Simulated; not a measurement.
# In₂O₃: energy over two strains, part 2 of 4

How does the energy of In2O3 (R-3c, No. 167; 10 atoms in the cell) change over two coordinates at once? A grid of runs gives the map.

DFT PBE, scalar-relativistic, plane waves, PAW. The steps go on from the part before.

## (3) A loose first relaxation

File input.yaml:

```yaml
crystal:
  lattice:
    - [2.7434996989, 1.5839602897, 4.83667]
    - [-2.7434996989, 1.5839602897, 4.83667]
    - [0.0, -3.1679205794, 4.83667]
  atoms:
    - { symbol: In, position: [0.35731, 0.35731, 0.35731] }
    - { symbol: In, position: [0.14269, 0.14269, 0.14269] }
    - { symbol: In, position: [0.64269, 0.64269, 0.64269] }
    - { symbol: In, position: [0.85731, 0.85731, 0.85731] }
    - { symbol: O, position: [0.548, 0.952, 0.25] }
    - { symbol: O, position: [0.25, 0.548, 0.952] }
    - { symbol: O, position: [0.952, 0.25, 0.548] }
    - { symbol: O, position: [0.452, 0.048, 0.75] }
    - { symbol: O, position: [0.75, 0.452, 0.048] }
    - { symbol: O, position: [0.048, 0.75, 0.452] }
basis:
  ecutwfc: 520.0
kpoints:
  mp_grid: { grid: [6, 6, 6] }
hamiltonian:
  xc: pbe
scf:
  occupations: { method: gaussian, width: 0.1 }
output:
  forces: true
  stress: true
  eigenvalues: true
relax:
  adjacent_minimum: "off"
  f_tol: 0.05
  max_steps: 80
  cell: { stress_tol: 0.5 }
```

The run is started by

```
> dft run input.yaml --threads 2 --pin off --max-ram 4096MiB --backend cpu --events-out ev --progress --plain --runs-dir out
```

Output:

```text
Warning: RAYON_NUM_THREADS=2 ignored (pool sized by the plan → 2); use --threads N
Engine: dft, x86_64-unknown-linux-gnu
Pseudopotentials: kind: paw
Pseudopotential: In, paw, valence charge 13, recommended cutoff 420 eV (normal), In.paw
Pseudopotential: O, paw, valence charge 6, recommended cutoff 420 eV (normal), O.paw
Functional definition: PBE
  parameter kappa = 0.804
  parameter beta = 0.06672455060314922
  exchange = pbe_x(kappa = kappa, mu = beta*pi^2/3)
  correlation = pbe_c(beta = beta)
Crystal: 10 atoms, lattice volume = 126.109 Å³
Basis set: ecut = 520 eV, 3359 PW (Γ), exchange–correlation on 90×90×90 points (8 copies of the dense FFT grid, shifted against one another)
Bands: 54, of which v1, the nominal top of the filled ones, is band 44 counted from 1 (43 counted from 0)
Symmetry: 12 space group operations
Space group: R-3c (ITA 167), of the structure as read, at distance tolerance 5.0e-5 Å
k-points: 32 of 216
Non-local potential: In, projectors of the file, l = 0: 2, l = 1: 2, l = 2: 2, l = 3: 2
Non-local potential: O, projectors of the file, l = 0: 2, l = 1: 2, l = 2: 1
PAW form: soft (Blöchl's): semilocal exchange-correlation on the pseudo side does not see the compensation charge
PAW one-centre angular grid: In, 590 points (default); XC on 64 Gauss nodes
PAW one-centre angular grid: O, 110 points (default); XC on 64 Gauss nodes
Initial density: superposition of atomic densities (neutral atoms: chi_scale 0, normalization atom), corrected by the library's trained network
Initial wavefunctions: pseudopotential atomic-orbital guess
Functional: x = pbe(κ = 0.804, μ = 0.2195149727645171), c = pbe(β = 0.06672455060314922)
SCF iter   1: F=—  HF=-25796.342574 eV  |F-HF|=—  |Δ(HF+E_count)|=         —  Δρ=1.29e-3  dr2=4.78e-4  ethr=1.77e-3  ⟨swp⟩=6.2  Hψ=7185  notcnv=0  defer=33
preconditioner: auto → Resta (q_TF=auto, 2.569 Å⁻¹)  ε∞=4.6  [insulator: Δε(μ)=1.299 eV  Ē_g=16.390 eV  σ=0.100 eV  W_gap=1.00  n_scr=32 (ndim 8)  ℏωp=31.0 eV  f_vac=0.020  D(μ)=0.00/eV (n_scr^D=0)  ε∞_Penn≈4.6]
SCF iter   2: F=—  HF=-25796.343361 eV  |F-HF|=—  |Δ(HF+E_count)|=   7.87e-4  Δρ=7.04e-4  dr2=1.20e-4  ethr=5.43e-7  ⟨swp⟩=2.6  Hψ=3725  notcnv=0  defer=38
SCF iter   3: F=—  HF=-25796.343731 eV  |F-HF|=—  |Δ(HF+E_count)|=   3.71e-4  Δρ=2.44e-4  dr2=6.23e-5  ethr=1.37e-7  ⟨swp⟩=2.0  Hψ=2987  notcnv=0  defer=38
SCF iter   4: F=—  HF=-25796.343803 eV  |F-HF|=—  |Δ(HF+E_count)|=   7.23e-5  Δρ=5.38e-5  dr2=3.62e-6  ethr=7.07e-8  ⟨swp⟩=2.0  Hψ=2148  notcnv=0  defer=38
SCF iter   5: F=—  HF=-25796.343805 eV  |F-HF|=—  |Δ(HF+E_count)|=   1.17e-6  Δρ=2.84e-5  dr2=8.95e-7  ethr=4.11e-9  ⟨swp⟩=2.3  Hψ=2906  notcnv=0  defer=38
SCF iter   6: F=—  HF=-25796.343805 eV  |F-HF|=—  |Δ(HF+E_count)|=   3.65e-8  Δρ=1.19e-5  dr2=1.60e-7  ethr=1.02e-9  ⟨swp⟩=2.6  Hψ=2522  notcnv=0  defer=38
SCF iter   7: F=-25796.343805 eV  HF=-25796.343805 eV  |F-HF|=1.71e-8  |Δ(HF+E_count)|=   1.11e-8  Δρ=4.33e-6  dr2=2.28e-8  ethr=1.14e-10  ⟨swp⟩=9.4  Hψ=7045  notcnv=0
SCF 1 converged in 7 iterations: F = -25796.343805 eV  dr2 = 2.28e-8
relax step   1: F+E_penalty+E_count = -25796.34380459 eV  Δ(F+E_penalty+E_count) = +0.000e0 eV  max|allowed force component| = 1.280e-1 eV/Å  Δτ_max = 0.0000 Å  P = +8.406 GPa  Ω = 126.109 Å³  (7 SCF iters, dr2 threshold 1.00e-7 eV, accepted)
Crystal: 10 atoms, lattice volume = 132.528 Å³
Basis set: ecut = 520 eV, 3559 PW (Γ), exchange–correlation on 90×90×90 points (8 copies of the dense FFT grid, shifted against one another)
Initial density: handed on by an earlier stage of this run
Initial wavefunctions: those handed on with the density
iter 1 solved again at ethr=7.54e-5 eV; its pass at ethr=3.10e-3 eV (dr2=6.63e-2 eV) is discarded
SCF iter   1: F=—  HF=-25796.517936 eV  |F-HF|=—  |Δ(HF+E_count)|=         —  Δρ=7.36e-3  dr2=6.40e-2  ethr=7.54e-5  ⟨swp⟩=1.9  Hψ=8304  notcnv=0
preconditioner: auto → Resta (q_TF=auto, 2.548 Å⁻¹)  ε∞=4.6  [insulator: Δε(μ)=0.912 eV  Ē_g=15.967 eV  σ=0.100 eV  W_gap=1.00  n_scr=32 (ndim 8)  ℏωp=30.3 eV  f_vac=0.028  D(μ)=0.00/eV (n_scr^D=0)  ε∞_Penn≈4.6]
SCF iter   2: F=—  HF=-25796.500986 eV  |F-HF|=—  |Δ(HF+E_count)|=   1.69e-2  Δρ=2.08e-3  dr2=5.44e-3  ethr=7.27e-5  ⟨swp⟩=2.1  Hψ=2640  notcnv=0
SCF iter   3: F=—  HF=-25796.500368 eV  |F-HF|=—  |Δ(HF+E_count)|=   6.18e-4  Δρ=1.01e-3  dr2=1.71e-3  ethr=6.18e-6  ⟨swp⟩=2.0  Hψ=2943  notcnv=0
SCF iter   4: F=—  HF=-25796.500554 eV  |F-HF|=—  |Δ(HF+E_count)|=   1.86e-4  Δρ=3.03e-4  dr2=1.48e-4  ethr=1.94e-6  ⟨swp⟩=2.3  Hψ=3153  notcnv=0
SCF iter   5: F=—  HF=-25796.500734 eV  |F-HF|=—  |Δ(HF+E_count)|=   1.80e-4  Δρ=6.69e-5  dr2=6.05e-6  ethr=1.68e-7  ⟨swp⟩=2.7  Hψ=3213  notcnv=0
SCF iter   6: F=-25796.500744 eV  HF=-25796.500744 eV  |F-HF|=2.95e-7  |Δ(HF+E_count)|=   1.01e-5  Δρ=1.14e-5  dr2=2.30e-7  ethr=1.14e-9  ⟨swp⟩=8.1  Hψ=8503  notcnv=0
SCF 2 converged in 6 iterations: F = -25796.500744 eV  dr2 = 2.30e-7
relax step   2: F+E_penalty+E_count = -25796.50074449 eV  Δ(F+E_penalty+E_count) = -1.569e-1 eV  max|allowed force component| = 1.015e-1 eV/Å  Δτ_max = 0.0074 Å  P = -0.152 GPa  Ω = 132.528 Å³  energy of the carried Pulay correction = -7.831e-4 eV  (6 SCF iters, dr2 threshold 1.00e-6 eV, accepted)
Crystal: 10 atoms, lattice volume = 132.414 Å³
Basis set: ecut = 520 eV, 3571 PW (Γ), exchange–correlation on 90×90×90 points (8 copies of the dense FFT grid, shifted against one another)
iter 1 solved again at ethr=9.52e-7 eV; its pass at ethr=3.10e-3 eV (dr2=8.38e-4 eV) is discarded
SCF iter   1: F=—  HF=-25796.502066 eV  |F-HF|=—  |Δ(HF+E_count)|=         —  Δρ=1.05e-3  dr2=9.22e-4  ethr=9.52e-7  ⟨swp⟩=3.2  Hψ=8019  notcnv=0
preconditioner: auto → Resta (q_TF=auto, 2.549 Å⁻¹)  ε∞=4.6  [insulator: Δε(μ)=0.968 eV  Ē_g=16.016 eV  σ=0.100 eV  W_gap=1.00  n_scr=32 (ndim 8)  ℏωp=30.3 eV  f_vac=0.024  D(μ)=0.00/eV (n_scr^D=0)  ε∞_Penn≈4.6]
SCF iter   2: F=—  HF=-25796.501759 eV  |F-HF|=—  |Δ(HF+E_count)|=   3.07e-4  Δρ=4.31e-4  dr2=1.35e-4  ethr=9.52e-7  ⟨swp⟩=2.0  Hψ=2368  notcnv=0
SCF iter   3: F=—  HF=-25796.501731 eV  |F-HF|=—  |Δ(HF+E_count)|=   2.77e-5  Δρ=9.74e-5  dr2=9.20e-6  ethr=1.54e-7  ⟨swp⟩=2.0  Hψ=2430  notcnv=0
SCF iter   4: F=—  HF=-25796.501735 eV  |F-HF|=—  |Δ(HF+E_count)|=   3.39e-6  Δρ=6.07e-5  dr2=3.81e-6  ethr=1.14e-9  ⟨swp⟩=8.0  Hψ=8566  notcnv=0
SCF iter   5: F=-25796.501734 eV  HF=-25796.501734 eV  |F-HF|=4.07e-8  |Δ(HF+E_count)|=   5.93e-7  Δρ=1.24e-5  dr2=1.61e-7  ethr=1.14e-9  ⟨swp⟩=3.0  Hψ=6353  notcnv=0
SCF 3 converged in 5 iterations: F = -25796.501734 eV  dr2 = 1.61e-7
relax step   3: F+E_penalty+E_count = -25796.50173429 eV  Δ(F+E_penalty+E_count) = -9.898e-4 eV  max|allowed force component| = 5.812e-2 eV/Å  Δτ_max = 0.0047 Å  P = -0.082 GPa  Ω = 132.414 Å³  energy of the carried Pulay correction = -7.695e-4 eV  (5 SCF iters, dr2 threshold 1.00e-6 eV, accepted)
Crystal: 10 atoms, lattice volume = 132.374 Å³
iter 1 solved again at ethr=6.25e-8 eV; its pass at ethr=3.10e-3 eV (dr2=5.50e-5 eV) is discarded
SCF iter   1: F=—  HF=-25796.502798 eV  |F-HF|=—  |Δ(HF+E_count)|=         —  Δρ=3.52e-4  dr2=5.81e-5  ethr=6.25e-8  ⟨swp⟩=3.0  Hψ=8564  notcnv=0
preconditioner: auto → Resta (q_TF=auto, 2.549 Å⁻¹)  ε∞=4.6  [insulator: Δε(μ)=0.969 eV  Ē_g=16.017 eV  σ=0.100 eV  W_gap=1.00  n_scr=32 (ndim 8)  ℏωp=30.3 eV  f_vac=0.024  D(μ)=0.00/eV (n_scr^D=0)  ε∞_Penn≈4.6]
SCF iter   2: F=—  HF=-25796.502795 eV  |F-HF|=—  |Δ(HF+E_count)|=   3.08e-6  Δρ=1.89e-4  dr2=1.95e-5  ethr=6.25e-8  ⟨swp⟩=1.0  Hψ=1728  notcnv=0
SCF iter   3: F=—  HF=-25796.502796 eV  |F-HF|=—  |Δ(HF+E_count)|=   5.10e-7  Δρ=2.90e-5  dr2=9.70e-7  ethr=2.21e-8  ⟨swp⟩=2.1  Hψ=3139  notcnv=0
SCF iter   4: F=—  HF=-25796.502796 eV  |F-HF|=—  |Δ(HF+E_count)|=   9.00e-8  Δρ=1.57e-5  dr2=2.34e-7  ethr=2.40e-10  ⟨swp⟩=7.2  Hψ=8047  notcnv=0
SCF iter   5: F=-25796.502796 eV  HF=-25796.502796 eV  |F-HF|=8.81e-9  |Δ(HF+E_count)|=   7.92e-9  Δρ=2.86e-6  dr2=8.99e-9  ethr=2.40e-10  ⟨swp⟩=4.0  Hψ=5248  notcnv=0
SCF 4 converged in 5 iterations: F = -25796.502796 eV  dr2 = 8.99e-9
relax step   4: F+E_penalty+E_count = -25796.50279566 eV  Δ(F+E_penalty+E_count) = -1.061e-3 eV  max|allowed force component| = 2.730e-2 eV/Å  Δτ_max = 0.0033 Å  P = -0.003 GPa  Ω = 132.374 Å³  energy of the carried Pulay correction = -7.647e-4 eV  (5 SCF iters, dr2 threshold 2.11e-7 eV, accepted)
Initial wavefunctions: pseudopotential atomic-orbital guess (no wavefunctions were taken with the density)
iter 1 solved again at ethr=8.76e-9 eV; its pass at ethr=3.10e-3 eV (dr2=7.71e-6 eV) is discarded
SCF iter   1: F=—  HF=-25796.502893 eV  |F-HF|=—  |Δ(HF+E_count)|=         —  Δρ=1.81e-4  dr2=9.20e-7  ethr=8.76e-9  ⟨swp⟩=4.3  Hψ=12602  notcnv=0
SCF iter   2: F=—  HF=-25796.503372 eV  |F-HF|=—  |Δ(HF+E_count)|=   4.79e-4  Δρ=9.13e-5  dr2=2.41e-7  ethr=1.05e-9  ⟨swp⟩=2.2  Hψ=2146  notcnv=0
SCF iter   3: F=—  HF=-25796.503535 eV  |F-HF|=—  |Δ(HF+E_count)|=   1.64e-4  Δρ=2.87e-6  dr2=6.02e-9  ethr=1.14e-11  ⟨swp⟩=5.3  Hψ=8178  notcnv=0
SCF iter   4: F=-25796.503535 eV  HF=-25796.503535 eV  |F-HF|=5.46e-11  |Δ(HF+E_count)|=   1.90e-8  Δρ=7.01e-7  dr2=5.21e-10  ethr=6.84e-12  ⟨swp⟩=3.0  Hψ=6472  notcnv=0
SCF 5 converged in 4 iterations: F = -25796.503535 eV  dr2 = 5.21e-10
relax step   5: F+E_penalty+E_count = -25796.50353532 eV  Δ(F+E_penalty+E_count) = -7.397e-4 eV  max|allowed force component| = 2.742e-2 eV/Å  Δτ_max = 0.0000 Å  P = -0.003 GPa  Ω = 132.374 Å³  stress off target by 8.80e-3 GPa  SCF on the basis re-selected at this cell (its energy is not comparable with the rows above)  (4 SCF iters)
basis re-selected at this cell: Δ(F+E_penalty+E_count) = -7.397e-4 eV, ΔP = +0.000 GPa vs the last step (what re-selecting the basis moved, of the pressure what is left beyond the Pulay correction that the steps carried, after the strain that the cell walked since its last selection, with what the two solves' SCF thresholds leave and, on support functions, any second-order correction that the steps lacked; it is no measure of the basis error at this ecutwfc). This SCF's stress stands 8.80e-3 GPa from its target on what of the cell is left free (relax.cell.stress_tol is 5.00e-1 GPa) and its largest allowed force component is 2.74e-2 eV/Å (relax.f_tol is 5.00e-2 eV/Å): within both
SCF converged after 4 iterations
Free energy (F): -25796.503535 eV
Harris-Foulkes:  -25796.503535 eV  (|F-HF|=5.46e-11)
Internal energy: -25796.503535 eV  (E = F + TS)
E sigma→0 (E₀):  -25796.503535 eV
Fermi energy:    8.774864 eV
--- Per-component energies (eV) ---
  E_band       = -19.444764
  E_kinetic    = 2026.346204
  E_local      = -6023.577708  (includes V_loc(G=0)·N_el)
  E_nonlocal   = 1773.334267
  E_hartree    = 2310.298358
  E_xc         = -1295.991293
  E_vxc        = -953.429786  (∫ρ·V_xc dr)
  E_paw        = -17591.326050  (= ΣΔE_a)
  E_vpaw       = -1462.718842  (= ΣTr[D̂ρ^β])
  E_aug_tail   = 0.004472  (compensation charges beyond the density's cutoff)
  E_ewald      = -6995.591785
  E_smearing   = -0.000000  (= −TS)
  E_closure    = 0.000000  (closes the sum)
  Σ components = -25796.503535   (vs F -25796.503535, Δ=0.00e0)
--- Forces (eV/Å), atoms counted from 1 ---
  atom   1  In    -0.00000000     0.00000000    -0.02741822
  atom   2  In    -0.00000000    -0.00000000     0.02741822
  atom   3  In     0.00000000     0.00000000     0.02741822
  atom   4  In     0.00000000     0.00000000    -0.02741822
  atom   5  O     -0.02273588     0.00000000     0.00000000
  atom   6  O      0.01136794    -0.01968985     0.00000000
  atom   7  O      0.01136794     0.01968985     0.00000000
  atom   8  O      0.02273588    -0.00000000    -0.00000000
  atom   9  O     -0.01136794     0.01968985    -0.00000000
  atom  10  O     -0.01136794    -0.01968985    -0.00000000
  max |Σ_I F_I| component: 6.94e-18 eV/Å
--- Stress (GPa, compression-positive) ---
        0.000293       0.000000      -0.000000
        0.000000       0.000293       0.000000
       -0.000000       0.000000      -0.008798
  P = ⅓ Tr σ = -0.0027 GPa (-0.027 kbar)
--- Band table (eV; the first three rows and the last of 32) ---
  k-point 0: bands = ["-9.0619", "-8.2638", "-8.2638", "-8.0665", "-8.0665", "-7.9829", "-4.0647", "-4.0647", "-3.9419", "-3.9306", "-3.9306", "-3.8177", "-3.7958", "-3.7958", "-3.7617", "-3.7617", "-3.7196", "-3.7196", "-3.6202", "-3.6170", "-3.6170", "-3.6103", "-3.3378", "-3.3378", "-2.6986", "-2.6986", "2.8113", "3.1910", "4.4511", "4.4511", "5.1515", "5.3824", "5.7806", "5.7806", "5.9712", "7.5458", "7.5458", "7.8330", "7.9329", "7.9329", "8.0342", "8.0342", "8.1999", "8.1999", "9.2469", "13.6132", "14.1390", "15.2334", "17.1097", "17.1764", "17.1764", "17.5908", "17.9363", "17.9363"]
  k-point 1: bands = ["-8.9920", "-8.2550", "-8.2498", "-8.1275", "-8.0815", "-8.0080", "-4.0491", "-4.0381", "-3.9597", "-3.9366", "-3.9141", "-3.8321", "-3.7878", "-3.7861", "-3.7762", "-3.7623", "-3.7287", "-3.7165", "-3.6376", "-3.6161", "-3.6147", "-3.5404", "-3.3633", "-3.3241", "-2.8001", "-2.7318", "2.9255", "3.1819", "4.1166", "4.7994", "4.9616", "5.6146", "5.8611", "6.1573", "6.3782", "6.7696", "7.4385", "7.4866", "7.8037", "7.8047", "7.9953", "8.0555", "8.0979", "8.2263", "10.1592", "13.8812", "14.0096", "14.9614", "16.1566", "16.8353", "17.5325", "17.6232", "18.3624", "18.4979"]
  k-point 2: bands = ["-8.8028", "-8.3045", "-8.2236", "-8.2086", "-8.1219", "-8.0684", "-4.0298", "-3.9991", "-3.9482", "-3.9288", "-3.8933", "-3.8491", "-3.8194", "-3.8014", "-3.7723", "-3.7665", "-3.7186", "-3.6975", "-3.6709", "-3.6168", "-3.6091", "-3.4649", "-3.3390", "-3.2819", "-3.0037", "-2.8517", "3.1851", "3.3985", "3.6782", "4.8219", "5.3636", "5.6895", "5.8763", "6.3387", "6.7128", "6.8264", "7.1076", "7.1259", "7.6266", "7.6571", "7.7091", "7.7679", "8.1507", "8.2768", "11.5586", "13.8055", "13.9451", "14.2648", "15.8973", "16.4738", "17.3166", "18.0228", "18.1242", "18.3414"]
  k-point 31: bands = ["-8.5532", "-8.5532", "-8.1675", "-8.1675", "-8.1675", "-8.1675", "-3.9818", "-3.9818", "-3.9623", "-3.9623", "-3.9623", "-3.9623", "-3.8171", "-3.8171", "-3.8171", "-3.8171", "-3.6306", "-3.6306", "-3.6306", "-3.6306", "-3.5299", "-3.5299", "-3.0896", "-3.0896", "-3.0896", "-3.0896", "3.4673", "3.4673", "4.7589", "4.7589", "5.5012", "5.5012", "5.5012", "5.5012", "6.4052", "6.4052", "7.2460", "7.2460", "7.2460", "7.2460", "8.0898", "8.0898", "8.0898", "8.0898", "12.3835", "12.3835", "15.0117", "15.0117", "16.3690", "16.3690", "17.7673", "17.7673", "17.7673", "17.7673"]
--- Relaxed structure (4 steps of the walk, 4 accepted, 1 SCFs on fresh bases) ---
  F+E_penalty+E_count = -25796.50353532 eV   max|allowed force component| = 2.742e-2 eV/Å   (the final SCF, on the basis selected at the relaxed cell)
  cell:  # Å, volume = 132.3736 Å³
    - [2.788075043354852, 1.609695876801801, 4.915885878177746]
    - [-2.788075043354852, 1.609695876801801, 4.915885878177746]
    - [3.3095281321196076e-34, -3.219391753603602, 4.915885878177746]
  atoms:
    - { symbol: In, position: [0.35734448762520477, 0.35734448762520477, 0.35734448762520477] }
    - { symbol: In, position: [0.1426555123747951, 0.1426555123747951, 0.1426555123747951] }
    - { symbol: In, position: [0.6426555123747949, 0.6426555123747949, 0.6426555123747949] }
    - { symbol: In, position: [0.8573444876252047, 0.8573444876252047, 0.8573444876252047] }
    - { symbol: O, position: [0.5467741923286243, 0.9532258076713755, 0.2499999999999999] }
    - { symbol: O, position: [0.2499999999999999, 0.5467741923286242, 0.9532258076713755] }
    - { symbol: O, position: [0.9532258076713755, 0.25000000000000006, 0.5467741923286242] }
    - { symbol: O, position: [0.4532258076713756, 0.04677419232862429, 0.7499999999999998] }
    - { symbol: O, position: [0.7499999999999999, 0.45322580767137566, 0.04677419232862429] }
    - { symbol: O, position: [0.04677419232862429, 0.7499999999999998, 0.4532258076713756] }
```

Wall time 41 s (2 threads of Intel Xeon Platinum 8375C at 2.90GHz (Ice Lake), shared host); peak memory 0.68 GiB.

Relaxation path:

```
step  energy from step 1 (eV/cell)  largest force component (eV/Å)  pressure (GPa)  volume (Å³)
   1                        0.0000                          0.1280            8.41       126.11
   2                       -0.1569                          0.1015           -0.15       132.53
   3                       -0.1579                          0.0581           -0.08       132.41
   4                       -0.1590                          0.0273            0.00       132.37
   5                       -0.1597                          0.0274            0.00       132.37
```

Step 1 is the start. Step 5 repeats the geometry before it on a plane-wave basis chosen anew for that cell, so its energy need not be comparable with the rows above.

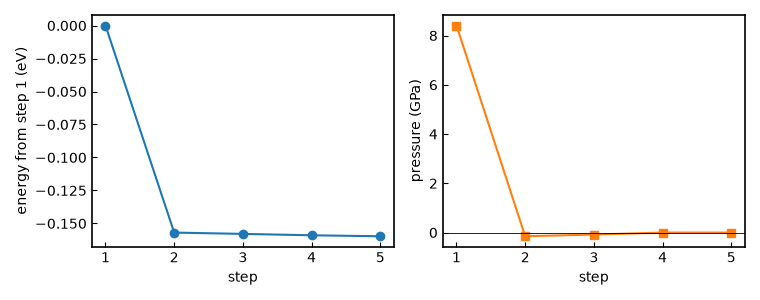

Energy and pressure along the relaxation.

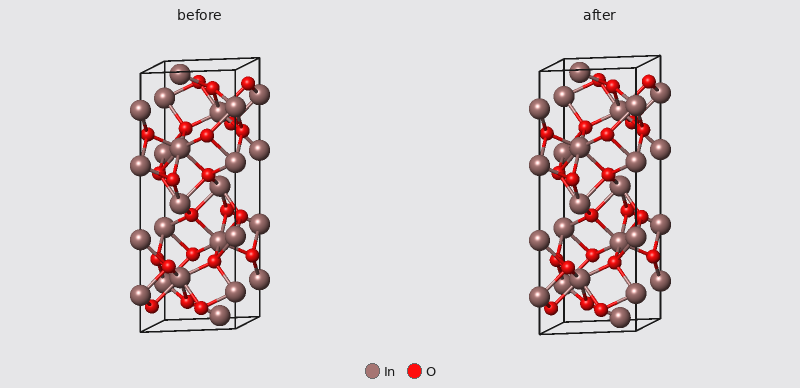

Before and after, at one scale.

Lengths and angles in the start's conventional setting:

|  | before | after | change |
| --- | --- | --- | --- |
| a (Å) | 5.487 | 5.576 | +1.6 % |
| b (Å) | 5.487 | 5.576 | +1.6 % |
| c (Å) | 14.510 | 14.748 | +1.6 % |
| volume (Å³/atom) | 12.61 | 13.24 | +5.0 % |
| shortest distance (Å) | 2.116 | 2.154 | +1.8 % |
| space group (0.01 Å) | R-3c | R-3c | same |

The run keeps the 12 symmetry operations of the start, so it could not have lowered the symmetry.

(Part 2 of 4 ends here.)
